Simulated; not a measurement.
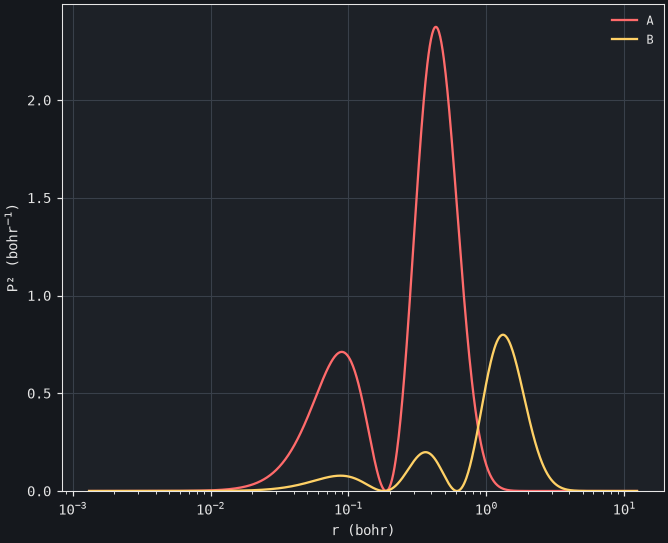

The strontium ion Sr⁺; electrons: [Kr] 5s1. Computed with the in-house radial solver: scalar-relativistic Kohn-Sham, LDA (Slater exchange, Perdew-Wang correlation), spin-unpolarised, spherical densities, finite nucleus.

```
Z 38
configuration [Kr] 5s1
relativity scalar-relativistic
functional lda,pw
spin unpolarised
nucleus finite rms 4.224 fm
c 137.035999084
```

The plot shows the radial probability densities P² of 4p and 3p.

**Which curve belongs to which orbital?**

A is 3p; B is 4p. 3p: outer maximum at 0.431 bohr, ⟨r⟩ = 0.499 bohr, 1 node, eigenvalue −262.2 eV; 4p: outer maximum at 1.32 bohr, ⟨r⟩ = 1.56 bohr, 2 nodes, eigenvalue −29.2 eV.

The run behind this took 0.12 s (wall time) on one thread (processor not recorded).
